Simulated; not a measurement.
**C2H5Cl: a spread of methods and bases**

How do the results and run time of C2H5Cl respond when the settings are drawn wide?

Program: an electronic-structure code, Gaussian basis. Level of theory: the settings change from run to run. These are calculated values, not measurements.

## Step 1: The molecule

The geometry comes from an earlier relaxation with PBE0-D4 in a triple-zeta def2 set; it is a stationary point, not always the lowest conformer.

SMILES `CCCl`, 8 atoms, charge 0, spin multiplicity 1.

Atoms are counted from 1 here; the program's logs count them from 0.

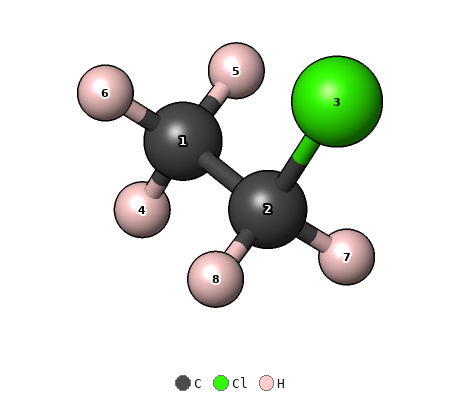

The geometry (carbon dark grey, chlorine green, hydrogen pink); atoms are numbered from 1 in the order of the file.

## Step 2: SPW92/def2-mTZVPP

Set apart from the defaults: charge -1, multiplicity 2, density fitting with cc-pVTZ-jkfit.

in.yaml reads:

```yaml
crystal:
  periodic: [false, false, false]
  atoms:
    - {symbol: C, position_ang: [-0.431478, 0.578610, -0.317950]}
    - {symbol: C, position_ang: [0.288511, -0.626410, 0.230130]}
    - {symbol: Cl, position_ang: [1.878187, -0.181505, 0.916621]}
    - {symbol: H, position_ang: [-1.397849, 0.272852, -0.729309]}
    - {symbol: H, position_ang: [0.146661, 1.051763, -1.112986]}
    - {symbol: H, position_ang: [-0.609027, 1.317766, 0.464562]}
    - {symbol: H, position_ang: [0.486738, -1.368138, -0.542815]}
    - {symbol: H, position_ang: [-0.269544, -1.101942, 1.035948]}
basis:
  gaussian: {orbitals: def2-mTZVPP, fitting: {mean_field: cc-pVTZ-jkfit}}
total_charge: -1
magnetization: {spin_polarized: true, initial_magnetization: 1}
hamiltonian: {xc: {name: SPW92}}
output: {forces: true}
```

Run with:

```console
$ dft run in.yaml --threads 2 --pin off --events-out ev --progress --plain --max-ram 4352MiB
```

The log of the run, cut to the lines that bear on the results:

```text
Functional definition: SPW92
  name "SPW92"
  cite "Dirac, Proc. Camb. Phil. Soc. 26, 376 (1930) doi:10.1017/S0305004100016108"
  cite "Slater, Phys. Rev. 81, 385 (1951) doi:10.1103/PhysRev.81.385"
  cite "Perdew & Wang, Phys. Rev. B 45, 13244 (1992) doi:10.1103/PhysRevB.45.13244"
[...]
429 factors; integrals over basis functions are off by at most 2.0e-1 eV
[...]
mean field -14615.12614132 eV, -537.0959792051 hartree, gradient 3.9e-5 eV, S^2 0.750691; 4 other end points of the search recorded, 0 dependent functions left out
[...]
reference -14615.12616822 eV, -537.0959801937 hartree; 18, 17 occupied and 72, 73 virtual orbitals, 429 factors
Total energy: -14615.12616822 eV, -537.0959801937 hartree
Atom 0 at    -0.431478     0.578610    -0.317950 Å, force    -0.350727    -0.852122    -0.024336 eV/Å
Atom 1 at     0.288511    -0.626410     0.230130 Å, force    -5.576652    -1.556205    -2.409009 eV/Å
Atom 2 at     1.878187    -0.181505     0.916621 Å, force     6.313992     2.042884     2.680160 eV/Å
Atom 3 at    -1.397849     0.272852    -0.729309 Å, force    -0.399908     0.233725    -0.230988 eV/Å
Atom 4 at     0.146661     1.051763    -1.112986 Å, force     0.461707     0.277830    -0.395862 eV/Å
Atom 5 at    -0.609027     1.317766     0.464562 Å, force     0.027451     0.430703     0.510731 eV/Å
Atom 6 at     0.486738    -1.368138    -0.542815 Å, force    -0.149908    -0.319393    -0.249104 eV/Å
Atom 7 at    -0.269544    -1.101942     1.035948 Å, force    -0.325955    -0.257421     0.118408 eV/Å
Dipole moment:    -0.274783     0.187605    -0.163263 e Å
```

It took 1.1 s on 2 threads of Arm Neoverse V1, shared host.

Largest force 7.157 eV/Å, ⟨S²⟩ 0.751.

## Step 3: CAM-B3LYP/pcseg-2

This run has D3(BJ) dispersion.

in.yaml, as its differences from that of step 2:

```diff
@@ -12,6 +12,4 @@
 basis:
-  gaussian: {orbitals: def2-mTZVPP, fitting: {mean_field: cc-pVTZ-jkfit}}
-total_charge: -1
-magnetization: {spin_polarized: true, initial_magnetization: 1}
-hamiltonian: {xc: {name: SPW92}}
+  gaussian: {orbitals: pcseg-2}
+hamiltonian: {xc: {name: CAM-B3LYP}, dispersion: d3bj}
 output: {forces: true}
```

The command is unchanged.

The log of the run, cut to the lines that bear on the results:

```text
Functional definition: CAM-B3LYP
  name "CAM-B3LYP"
  cite "Yanai, Tew & Handy, Chem. Phys. Lett. 393, 51 (2004) doi:10.1016/j.cplett.2004.06.011"
  cite "Iikura, Tsuneda, Yanai & Hirao, J. Chem. Phys. 115, 3540 (2001) doi:10.1063/1.1383587"
  cite "Becke, Phys. Rev. A 38, 3098 (1988) doi:10.1103/PhysRevA.38.3098"
  cite "Lee, Yang & Parr, Phys. Rev. B 37, 785 (1988) doi:10.1103/PhysRevB.37.785"
  cite "Vosko, Wilk & Nusair, Can. J. Phys. 58, 1200 (1980) doi:10.1139/p80-159"
[...]
  # Exact exchange under (alpha + beta erf(omega r))/r, Becke's under what is left of 1/r.
[...]
853 factors; their error is unknown
227 factors; integrals over basis functions are off by at most 1.4e-5 eV
[...]
mean field -14679.07477345 eV, -539.4460480899 hartree, gradient 5.5e-5 eV, S^2 0.000000; 0 other end points of the search recorded, 0 dependent functions left out
[...]
reference -14679.07489381 eV, -539.4460525134 hartree; 17, 17 occupied and 147, 147 virtual orbitals, 853 factors
Total energy: -14679.17014984 eV, -539.4495531079 hartree
Atom 0 at    -0.431478     0.578610    -0.317950 Å, force    -0.089458     0.096762    -0.059169 eV/Å
Atom 1 at     0.288511    -0.626410     0.230130 Å, force    -0.139724    -0.210614    -0.031423 eV/Å
Atom 2 at     1.878187    -0.181505     0.916621 Å, force     0.160552     0.041476     0.069921 eV/Å
Atom 3 at    -1.397849     0.272852    -0.729309 Å, force     0.094063     0.034898     0.039162 eV/Å
Atom 4 at     0.146661     1.051763    -1.112986 Å, force    -0.055218    -0.040606     0.072739 eV/Å
Atom 5 at    -0.609027     1.317766     0.464562 Å, force     0.015122    -0.065363    -0.074068 eV/Å
Atom 6 at     0.486738    -1.368138    -0.542815 Å, force    -0.038719     0.087925     0.087536 eV/Å
Atom 7 at    -0.269544    -1.101942     1.035948 Å, force     0.053380     0.055522    -0.104698 eV/Å
Dipole moment:    -0.403036    -0.076812    -0.180116 e Å
```

Wall time 2.7 s (2 threads of Arm Neoverse V1, shared host).

Largest force 0.255 eV/Å, dipole 2.15 D.

## Step 4: RPBE/def2-mTZVP

Set apart from the defaults: charge -1, multiplicity 2, restricted open-shell orbitals.

in.yaml, as its differences from that of step 3:

```diff
@@ -12,4 +12,6 @@
 basis:
-  gaussian: {orbitals: pcseg-2}
-hamiltonian: {xc: {name: CAM-B3LYP}, dispersion: d3bj}
+  gaussian: {orbitals: def2-mTZVP}
+total_charge: -1
+magnetization: {spin_polarized: false, initial_magnetization: 1}
+hamiltonian: {xc: {name: RPBE}}
 output: {forces: true}
```

Launched as before.

The log of the run, cut to the lines that bear on the results:

```text
Functional definition: RPBE
  name "RPBE"
  cite "Hammer, Hansen & Nørskov, Phys. Rev. B 59, 7413 (1999) doi:10.1103/PhysRevB.59.7413"
  cite "Perdew, Burke & Ernzerhof, Phys. Rev. Lett. 77, 3865 (1996) doi:10.1103/PhysRevLett.77.3865"
[...]
817 factors; their error is unknown
[...]
mean field -14675.65049494 eV, -539.3202081757 hartree, gradient 7.3e-5 eV, S^2 0.750000; 7 other end points of the search recorded, 0 dependent functions left out
[...]
reference -14675.65052883 eV, -539.3202094214 hartree; 18, 17 occupied and 57, 58 virtual orbitals, 817 factors
Total energy: -14675.65052883 eV, -539.3202094214 hartree
Atom 0 at    -0.431478     0.578610    -0.317950 Å, force    -0.251304    -0.087379    -0.105648 eV/Å
Atom 1 at     0.288511    -0.626410     0.230130 Å, force    -1.681634    -0.418691    -0.734960 eV/Å
Atom 2 at     1.878187    -0.181505     0.916621 Å, force     2.773965     0.861178     1.183619 eV/Å
Atom 3 at    -1.397849     0.272852    -0.729309 Å, force    -0.304496    -0.187836    -0.114201 eV/Å
Atom 4 at     0.146661     1.051763    -1.112986 Å, force     0.432653     0.273995    -0.686818 eV/Å
Atom 5 at    -0.609027     1.317766     0.464562 Å, force    -0.213102     0.501303     0.661269 eV/Å
Atom 6 at     0.486738    -1.368138    -0.542815 Å, force    -0.099630    -0.569286    -0.682833 eV/Å
Atom 7 at    -0.269544    -1.101942     1.035948 Å, force    -0.656452    -0.373283     0.479572 eV/Å
Dipole moment:     0.479332     0.052838     0.220707 e Å
```

It took 3.1 s on 2 threads of Arm Neoverse V1, shared host.

Largest force 3.136 eV/Å.

## Step 5: wB97/cc-pVDZ

Options: charge +1, multiplicity 2.

in.yaml, as its differences from that of step 4:

```diff
@@ -12,6 +12,6 @@
 basis:
-  gaussian: {orbitals: def2-mTZVP}
-total_charge: -1
-magnetization: {spin_polarized: false, initial_magnetization: 1}
-hamiltonian: {xc: {name: RPBE}}
+  gaussian: {orbitals: cc-pVDZ}
+total_charge: 1
+magnetization: {spin_polarized: true, initial_magnetization: 1}
+hamiltonian: {xc: {name: wB97}}
 output: {forces: true}
```

Same command.

The log of the run, cut to the lines that bear on the results:

```text
Functional definition: wB97
  name "wB97"
  cite "Chai & Head-Gordon, J. Chem. Phys. 128, 084106 (2008) doi:10.1063/1.2834918"
  cite "Becke, J. Chem. Phys. 107, 8554 (1997) doi:10.1063/1.475007"
[...]
  # The coefficients of nought are those of the uniform gas.
[...]
      + integral(e_c_pw_opposite_spin*poly(b97_u_opposite, 1, cos1, cos2, cos3, cos4))
914 factors; their error is unknown
274 factors; integrals over basis functions are off by at most 1.8e-5 eV
[...]
mean field -14667.10213398 eV, -539.0060617050 hartree, gradient 1.6e-6 eV, S^2 0.753918; 2 other end points of the search recorded, 0 dependent functions left out
[...]
reference -14667.10212732 eV, -539.0060614602 hartree; 17, 16 occupied and 54, 55 virtual orbitals, 914 factors
Total energy: -14667.10212732 eV, -539.0060614602 hartree
Atom 0 at    -0.431478     0.578610    -0.317950 Å, force     0.242451     0.090708     0.100832 eV/Å
Atom 1 at     0.288511    -0.626410     0.230130 Å, force    -0.223472     1.810712    -0.412312 eV/Å
Atom 2 at     1.878187    -0.181505     0.916621 Å, force    -0.354135    -0.495439    -0.086110 eV/Å
Atom 3 at    -1.397849     0.272852    -0.729309 Å, force    -0.189233    -0.213592    -0.054643 eV/Å
Atom 4 at     0.146661     1.051763    -1.112986 Å, force     0.123001     0.135879    -0.312806 eV/Å
Atom 5 at    -0.609027     1.317766     0.464562 Å, force    -0.142656     0.229391     0.241809 eV/Å
Atom 6 at     0.486738    -1.368138    -0.542815 Å, force     0.514518    -0.864188    -0.244610 eV/Å
Atom 7 at    -0.269544    -1.101942     1.035948 Å, force     0.029527    -0.693471     0.767841 eV/Å
Dipole moment:    -0.066663    -0.218222     0.004861 e Å
```

Run time: 14 s. Hardware: 2 threads of Arm Neoverse V1, shared host.

Largest force 1.870 eV/Å, ⟨S²⟩ 0.754.

## Step 6: HSE06/6-31++G**

This run has coordinates scaled by 1.12, D4 dispersion.

in.yaml reads:

```yaml
crystal:
  periodic: [false, false, false]
  atoms:
    - {symbol: C, position_ang: [-0.483256, 0.648044, -0.356104]}
    - {symbol: C, position_ang: [0.323132, -0.701579, 0.257745]}
    - {symbol: Cl, position_ang: [2.103570, -0.203285, 1.026615]}
    - {symbol: H, position_ang: [-1.565591, 0.305595, -0.816826]}
    - {symbol: H, position_ang: [0.164260, 1.177975, -1.246544]}
    - {symbol: H, position_ang: [-0.682110, 1.475898, 0.520310]}
    - {symbol: H, position_ang: [0.545147, -1.532314, -0.607953]}
    - {symbol: H, position_ang: [-0.301889, -1.234175, 1.160261]}
basis:
  gaussian: {orbitals: "6-31++G**"}
hamiltonian: {xc: {name: HSE06}, dispersion: d4}
output: {forces: true}
```

The command is unchanged.

The log of the run, cut to the lines that bear on the results:

```text
Functional definition: HSE06
  name "HSE06"
  cite "Heyd, Scuseria & Ernzerhof, J. Chem. Phys. 118, 8207 (2003) doi:10.1063/1.1564060"
  cite "Krukau, Vydrov, Izmaylov & Scuseria, J. Chem. Phys. 125, 224106 (2006) doi:10.1063/1.2404663"
  cite "Heyd & Scuseria, J. Chem. Phys. 120, 7274 (2004) doi:10.1063/1.1668634"
  cite "Ernzerhof & Perdew, J. Chem. Phys. 109, 3313 (1998) doi:10.1063/1.476928"
  cite "Perdew, Burke & Ernzerhof, Phys. Rev. Lett. 77, 3865 (1996) doi:10.1103/PhysRevLett.77.3865"
  parent pbe
[...]
  # The whole range is PBE's own exchange, as in plane waves. The composition of these papers is wPBEh.
[...]
816 factors; integrals over basis functions are off by at most 1.0e-3 eV
104 factors; integrals over basis functions are off by at most 1.5e-6 eV
[...]
mean field -14669.23791730 eV, -539.0845502944 hartree, gradient 4.5e-5 eV, S^2 0.000000; 0 other end points of the search recorded, 0 dependent functions left out
[...]
reference -14669.23799566 eV, -539.0845531737 hartree; 17, 17 occupied and 74, 74 virtual orbitals, 816 factors
Total energy: -14669.32319026 eV, -539.0876840177 hartree
Atom 0 at    -0.483256     0.648044    -0.356104 Å, force     0.220621     0.108629     0.087365 eV/Å
Atom 1 at     0.323132    -0.701579     0.257745 Å, force    -0.844969    -0.294694    -0.355089 eV/Å
Atom 2 at     2.103570    -0.203285     1.026615 Å, force    -2.526697    -0.637603    -1.102859 eV/Å
Atom 3 at    -1.565591     0.305595    -0.816826 Å, force     2.791801     0.703657     1.218684 eV/Å
Atom 4 at     0.164260     1.177975    -1.246544 Å, force    -1.598157    -1.460290     2.330809 eV/Å
Atom 5 at    -0.682110     1.475898     0.520310 Å, force     0.572600    -2.224399    -2.200768 eV/Å
Atom 6 at     0.545147    -1.532314    -0.607953 Å, force    -0.379887     2.279769     2.249352 eV/Å
Atom 7 at    -0.301889    -1.234175     1.160261 Å, force     1.764689     1.524931    -2.227494 eV/Å
Dipole moment:    -0.520004    -0.081568    -0.235345 e Å
```

Wall time 1.8 s (2 threads of Arm Neoverse V1, shared host).

Largest force 3.225 eV/Å, dipole 2.77 D.

(Part 1 of 2 ends here.)
